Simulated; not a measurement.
# Relaxation around an F interstitial in SrO

An F interstitial in SrO, a crystal with space group Fm3̄m: neutral, in a supercell of 55 atoms whose total spin moment was set to 1 μB. The atoms were relaxed with r²SCAN.

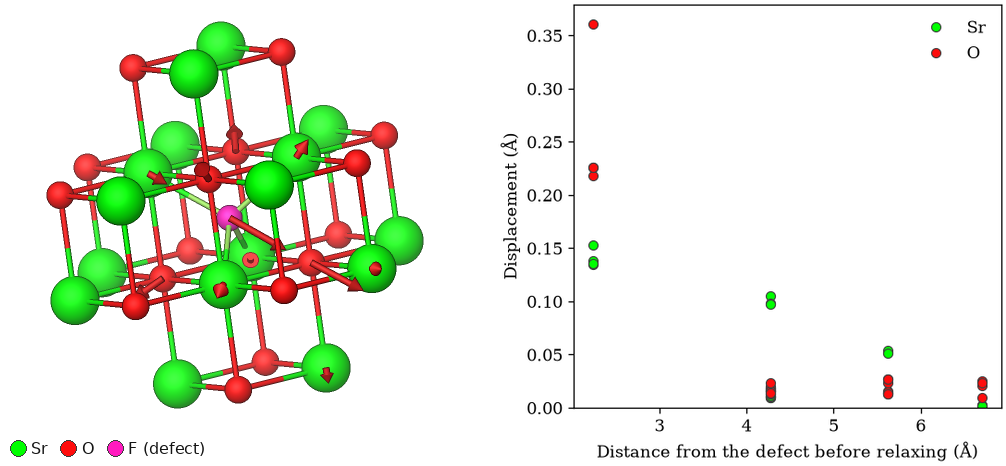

Left: the surroundings of the defect before relaxing, with arrows 4 times as long as the displacements. Right: how far each other atom moves.

The nearest neighbours of the F atom are four Sr and four O. Some of them move toward it and others away: Sr from 2.23 Å to 2.27–2.49 Å; O from 2.23 Å to 2.20–2.62 Å. F itself leaves the site's centre by 0.39 Å. The largest displacement of another atom is 0.36 Å; beyond 5.5 Å, half the shortest distance between a defect and its periodic image, no atom moves by more than 0.06 Å.

Cost of the run (relaxation of atoms, r2SCAN, spin-polarised, Sr27O27F, 55 atoms, k-mesh 1×1×1, cutoff 500 eV): 7.7 min of wall time on 4 threads of Arm Neoverse V2, shared host.
